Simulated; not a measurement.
**LaReN₃: single-point calculation**

The run: single-point calculation of LaReN₃ (20 atoms in the cell). Method and program: DFT, PBEsol, plane waves, PAW, no spin polarisation.

The structure derives from a Materials Project entry. Figures and captions count atoms from 1; the log counts them from 0 in places.

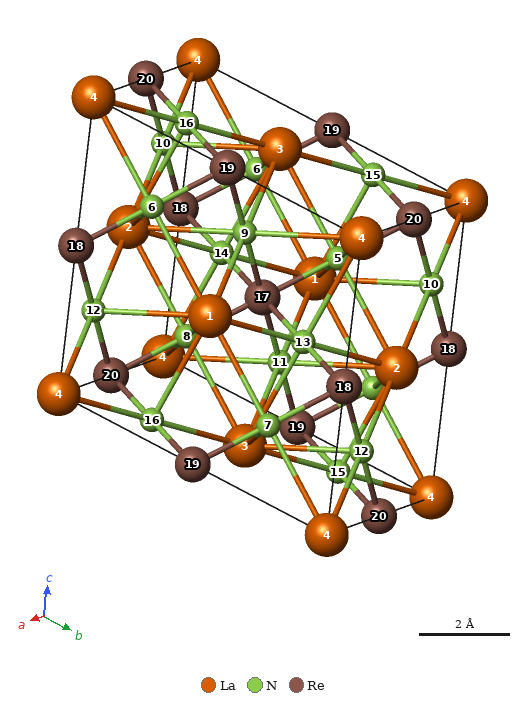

*The structure as given in the input (ball-and-stick view of the cell of the calculation, seen slightly off an axis; atoms are numbered from 1 in the order of the input). An atom can appear more than once, as a periodic image.*

## Input file
```yaml
crystal:
  lattice:
    - [-3.9221155874, 3.9221155874, 3.9221155874]
    - [3.9221155874, -3.9221155874, 3.9221155874]
    - [3.9221155874, 3.9221155874, -3.9221155874]
  atoms:
    - { symbol: La, position: [0.0, 0.5, 0.5] }
    - { symbol: La, position: [0.5, 0.0, 0.5] }
    - { symbol: La, position: [0.5, 0.5, 0.0] }
    - { symbol: La, position: [0.0, 0.0, 0.0] }
    - { symbol: "N", position: [0.5, 0.75, 0.75] }
    - { symbol: "N", position: [0.0, 0.25, 0.75] }
    - { symbol: "N", position: [0.0, 0.75, 0.25] }
    - { symbol: "N", position: [0.5, 0.25, 0.25] }
    - { symbol: "N", position: [0.75, 0.5, 0.75] }
    - { symbol: "N", position: [0.25, 0.0, 0.75] }
    - { symbol: "N", position: [0.25, 0.5, 0.25] }
    - { symbol: "N", position: [0.75, 0.0, 0.25] }
    - { symbol: "N", position: [0.75, 0.75, 0.5] }
    - { symbol: "N", position: [0.25, 0.25, 0.5] }
    - { symbol: "N", position: [0.25, 0.75, 0.0] }
    - { symbol: "N", position: [0.75, 0.25, 0.0] }
    - { symbol: Re, position: [0.5, 0.5, 0.5] }
    - { symbol: Re, position: [0.0, 0.0, 0.5] }
    - { symbol: Re, position: [0.0, 0.5, 0.0] }
    - { symbol: Re, position: [0.5, 0.0, 0.0] }
basis:
  ecutwfc: 420
  xc_grid: 2
kpoints:
  mp_grid: { grid: [2, 2, 2], shift: [0.5, 0.5, 0.5] }
hamiltonian:
  xc: pbesol
scf:
  occupations: { method: gaussian, width: 0.05 }
output:
  forces: true
  eigenvalues: true
  stress: true
```

Launched with:
```bash
dft run input.yaml --threads 8 --pin off --max-ram 14336MiB --backend cpu --events-out ev --progress --plain --runs-dir out
```

## The program's output
```
Engine: dft, x86_64-unknown-linux-gnu
Pseudopotentials: kind: paw
Pseudopotential: La, paw, valence charge 11, recommended cutoff 420 eV (normal), La.paw
Pseudopotential: N, paw, valence charge 5, recommended cutoff 420 eV (normal), N.paw
Pseudopotential: Re, paw, valence charge 15, recommended cutoff 420 eV (normal), Re.paw
Functional definition: PBEsol
  exchange = pbesol_x
  correlation = pbesol_c
Crystal: 20 atoms, lattice volume = 241.335 Å³
Basis set: ecut = 420 eV, 4729 PW (Γ), exchange–correlation on 96×96×96 points (8 copies of the dense FFT grid, shifted against one another)
Bands: 102, of which v1, the nominal top of the filled ones, is band 82 counted from 1 (81 counted from 0)
Symmetry: 192 space group operations
Space group: Pm-3m (ITA 221), of the structure as read, at distance tolerance 6.2e-5 Å
k-points: 2 of 8
Non-local potential: La, projectors of the file, l = 0: 3, l = 1: 2, l = 2: 2, l = 3: 3
Non-local potential: N, projectors of the file, l = 0: 2, l = 1: 2, l = 2: 1
Non-local potential: Re, projectors of the file, l = 0: 3, l = 1: 2, l = 2: 2, l = 3: 1
PAW form: soft (Blöchl's): semilocal exchange-correlation on the pseudo side does not see the compensation charge
PAW frozen core: La, regenerated for the run's functional, and the local potential with it (the file was generated under x = pbe(κ = 0.804, μ = 0.2195149727645171), c = pbe(β = 0.06672455060314922))
PAW frozen core: N, regenerated for the run's functional, and the local potential with it (the file was generated under x = pbe(κ = 0.804, μ = 0.2195149727645171), c = pbe(β = 0.06672455060314922))
PAW frozen core: Re, regenerated for the run's functional, and the local potential with it (the file was generated under x = pbe(κ = 0.804, μ = 0.2195149727645171), c = pbe(β = 0.06672455060314922))
PAW one-centre angular grid: La, 590 points (default); XC on 64 Gauss nodes
PAW one-centre angular grid: N, 110 points (default); XC on 64 Gauss nodes
PAW one-centre angular grid: Re, 590 points (default); XC on 64 Gauss nodes
Initial density: superposition of atomic densities (neutral atoms: chi_scale 0, normalization atom), corrected by the library's trained network
Initial wavefunctions: pseudopotential atomic-orbital guess
Functional: x = pbesol(κ = 0.804, μ = 0.12345679012345678), c = pbesol(β = 0.046)
SCF iter   1: F=—  HF=-72152.677340 eV  |F-HF|=—  |Δ(HF+E_count)|=         —  Δρ=8.13e-3  dr2=1.20e-1  ethr=1.77e-3  ⟨swp⟩=6.0  Hψ=765  notcnv=0  defer=4
preconditioner: auto → Resta (q_TF=auto, 2.558 Å⁻¹)  ε∞=7.5  [insulator: Δε(μ)=0.062 eV  Ē_g=10.401 eV  σ=0.050 eV  W_gap=0.60  n_scr=78 (ndim 8)  ℏωp=26.6 eV  f_vac=0.000  D(μ)=45.48/eV (n_scr^D=790)  ε∞_Penn≈7.5]
SCF iter   2: F=—  HF=-72152.644590 eV  |F-HF|=—  |Δ(HF+E_count)|=   3.28e-2  Δρ=3.79e-3  dr2=2.58e-2  ethr=7.32e-5  ⟨swp⟩=2.5  Hψ=421  notcnv=0  defer=18
SCF iter   3: F=—  HF=-72152.638081 eV  |F-HF|=—  |Δ(HF+E_count)|=   6.51e-3  Δρ=7.20e-4  dr2=7.76e-4  ethr=1.57e-5  ⟨swp⟩=2.5  Hψ=372  notcnv=0  defer=4
automatic band count: iteration 3 solves 95 bands in place of 102: the levels show a gap, and the empty bands left out lie too high to hold charge; the band table lists the bands solved (type scf.n_extra_bands for more)
SCF iter   4: F=—  HF=-72152.638100 eV  |F-HF|=—  |Δ(HF+E_count)|=   1.94e-5  Δρ=1.94e-4  dr2=7.40e-5  ethr=4.73e-7  ⟨swp⟩=2.5  Hψ=344  notcnv=0  defer=4
SCF iter   5: F=—  HF=-72152.637828 eV  |F-HF|=—  |Δ(HF+E_count)|=   2.72e-4  Δρ=3.38e-5  dr2=2.28e-6  ethr=4.51e-8  ⟨swp⟩=2.0  Hψ=348  notcnv=0  defer=4
SCF iter   6: F=-72152.637829 eV  HF=-72152.637829 eV  |F-HF|=5.41e-9  |Δ(HF+E_count)|=   7.68e-7  Δρ=6.21e-6  dr2=8.57e-8  ethr=6.10e-11  ⟨swp⟩=11.0  Hψ=1020  notcnv=0
SCF 1 converged in 6 iterations: F = -72152.637829 eV  dr2 = 8.57e-8
  greatest PAW one-centre occupation: 1.000 electrons in one spin orbital (limit 2), on the Re atom at site 19 (counted from 0), in its partial waves of l = 0
```

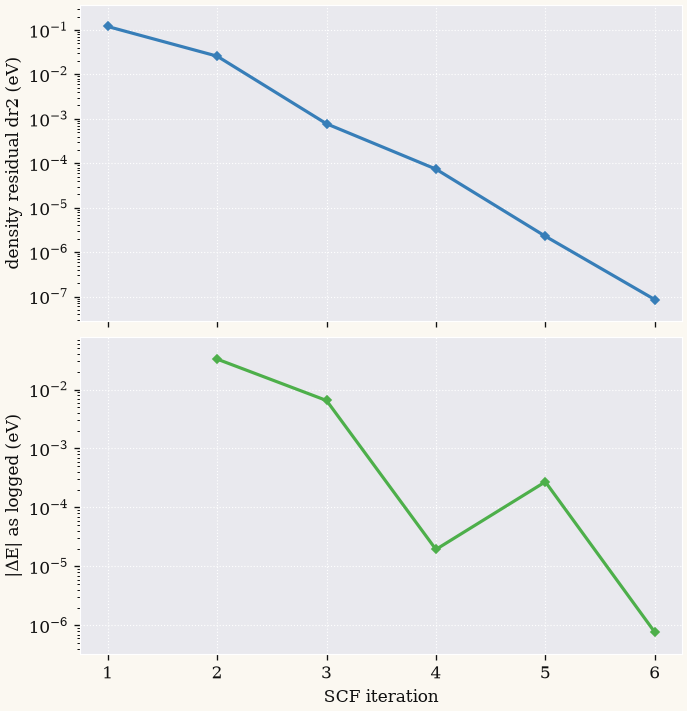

*Convergence of the self-consistent field: density residual dr2 and size of the energy change against the SCF iteration.*

The residual falls at every step.

```
SCF converged after 6 iterations
Free energy (F): -72152.637829 eV
Harris-Foulkes:  -72152.637829 eV  (|F-HF|=5.41e-9)
Internal energy: -72152.585094 eV  (E = F + TS)
E sigma→0 (E₀):  -72152.611462 eV
Entropy (-TS):   -0.052734 eV (-2.637 meV/atom)
Fermi energy:    16.582151 eV
--- Per-component energies (eV) ---
  E_band       = -344.296001
  E_kinetic    = 4505.932186
  E_local      = -7660.177680  (includes V_loc(G=0)·N_el)
  E_nonlocal   = 1133.468752
  E_hartree    = 2735.725579
  E_xc         = -2878.447297
  E_vxc        = -2724.245193  (∫ρ·V_xc dr)
  E_paw        = -56906.755148  (= ΣΔE_a)
  E_vpaw       = -1070.715389  (= ΣTr[D̂ρ^β])
  E_aug_tail   = 0.000821  (compensation charges beyond the density's cutoff)
  E_ewald      = -13084.280578
  E_core_change = 1.948270  (= ΣΔE_core)
  E_smearing   = -0.052734  (= −TS)
  E_closure    = 0.000000  (closes the sum)
  Σ components = -72152.637829   (vs F -72152.637829, Δ=0.00e0)
--- Forces (eV/Å), atoms counted from 1 ---
  atom   1  La     0.00000000    -0.00000000     0.00000000
  atom   2  La     0.00000000    -0.00000000     0.00000000
  atom   3  La     0.00000000    -0.00000000     0.00000000
  atom   4  La     0.00000000    -0.00000000     0.00000000
  atom   5  N      0.00000000    -0.00000000     0.00000000
  atom   6  N     -0.00000000     0.00000000     0.00000000
  atom   7  N      0.00000000     0.00000000     0.00000000
  atom   8  N     -0.00000000     0.00000000     0.00000000
  atom   9  N      0.00000000     0.00000000    -0.00000000
  atom  10  N      0.00000000     0.00000000     0.00000000
  atom  11  N      0.00000000     0.00000000     0.00000000
  atom  12  N      0.00000000    -0.00000000    -0.00000000
  atom  13  N     -0.00000000     0.00000000    -0.00000000
  atom  14  N     -0.00000000     0.00000000    -0.00000000
  atom  15  N     -0.00000000     0.00000000     0.00000000
  atom  16  N     -0.00000000    -0.00000000     0.00000000
  atom  17  Re     0.00000000    -0.00000000     0.00000000
  atom  18  Re     0.00000000    -0.00000000     0.00000000
  atom  19  Re     0.00000000    -0.00000000    -0.00000000
  atom  20  Re     0.00000000    -0.00000000    -0.00000000
  max |Σ_I F_I| component: 1.19e-24 eV/Å
--- Stress (GPa, compression-positive) ---
        1.058318      -0.000000      -0.000000
       -0.000000       1.058318       0.000000
       -0.000000      -0.000000       1.058318
  P = ⅓ Tr σ = 1.0583 GPa (10.583 kbar)
--- Band table (eV) ---
  k-point 0: bands = ["-65.4471", "-65.4471", "-65.4471", "-65.4471", "-27.3685", "-27.3685", "-27.3685", "-27.3685", "-27.3682", "-27.3682", "-27.3682", "-27.3682", "-27.3682", "-27.3682", "-27.3682", "-27.3682", "-15.8759", "-15.8759", "-15.8759", "-15.8759", "-0.8848", "-0.8848", "-0.8848", "-0.8848", "-0.1368", "-0.1368", "-0.1368", "-0.1368", "-0.1368", "-0.1368", "-0.1368", "-0.1368", "2.2037", "2.2037", "2.2037", "2.2037", "2.2037", "2.2037", "2.2037", "2.2037", "2.3593", "2.3593", "2.3593", "2.3593", "9.6344", "9.6344", "9.6344", "9.6344", "10.4872", "10.4872", "10.4872", "10.4872", "10.4872", "10.4872", "10.4872", "10.4872", "10.7196", "10.7196", "10.7196", "10.7196", "10.7196", "10.7196", "10.7196", "10.7196", "11.3311", "11.3311", "11.3311", "11.3311", "14.3001", "14.3001", "14.3001", "14.3001", "14.3001", "14.3001", "14.3001", "14.3001", "14.6396", "14.6396", "14.6396", "14.6396", "16.9036", "16.9036", "16.9036", "16.9036", "16.9036", "16.9036", "16.9036", "16.9036", "16.9412", "16.9412", "16.9412", "16.9412", "18.9406", "18.9406", "18.9406"]
  k-point 1: bands = ["-65.4472", "-65.4471", "-65.4471", "-65.4470", "-27.3789", "-27.3789", "-27.3766", "-27.3766", "-27.3704", "-27.3682", "-27.3682", "-27.3663", "-27.3597", "-27.3597", "-27.3578", "-27.3578", "-15.9291", "-15.8736", "-15.8736", "-15.8261", "-1.3482", "-1.3482", "-1.2039", "-0.4792", "-0.4792", "-0.2181", "-0.2181", "0.1785", "0.4229", "0.4229", "0.5374", "0.5374", "1.2822", "1.3769", "1.3769", "1.4064", "1.4173", "2.2342", "2.7752", "2.7752", "2.9566", "2.9566", "3.0184", "3.0184", "8.3705", "8.5012", "8.5012", "8.6290", "9.5198", "9.6108", "9.6108", "10.3412", "10.3412", "10.4244", "10.4554", "10.4554", "10.7301", "10.7852", "10.7852", "10.8725", "10.8725", "11.7771", "11.7771", "12.0685", "12.0685", "12.8924", "13.1405", "13.1405", "13.5271", "13.5271", "13.6465", "13.6465", "13.6941", "13.7257", "14.6214", "14.6214", "14.6868", "14.6868", "14.8719", "14.8719", "15.6377", "16.5597", "16.5597", "16.6282", "16.6282", "17.6797", "17.6797", "18.0294", "18.0294", "18.1979", "18.2780", "18.2969", "18.3488", "18.3488", "18.6945"]
```

## Key numbers

```json
{"quantity": "outcome", "value": "converged"}
{"quantity": "space group (tolerance 0.01 Å)", "value": "Pm-3m (221)"}
{"quantity": "electrons treated", "value": "164"}
{"quantity": "free energy", "value": "−72152.6378 eV"}
{"quantity": "Fermi energy", "value": "16.582 eV"}
{"quantity": "gap on the k-point mesh", "value": "none (metallic)"}
{"quantity": "pressure", "value": "1.06 GPa"}
{"quantity": "largest force (length of the vector)", "value": "under 0.001 eV/Å"}
{"quantity": "hardware", "value": "8 threads of Intel Xeon (Sapphire Rapids), 32 GiB of memory available, shared host"}
{"quantity": "wall time", "value": "1.1 s (CPU time 5.9 s)"}
{"quantity": "peak memory", "value": "0.69 GiB"}
```

## Remarks

Settings chosen away from the usual ones: kpoints.mp_grid.grid set to [2, 2, 2] (from [4, 4, 4]). These settings are looser than, or depart from, a standard set-up, so the numbers are not reference values for this system. Spin–orbit coupling is left out, which matters for Re.
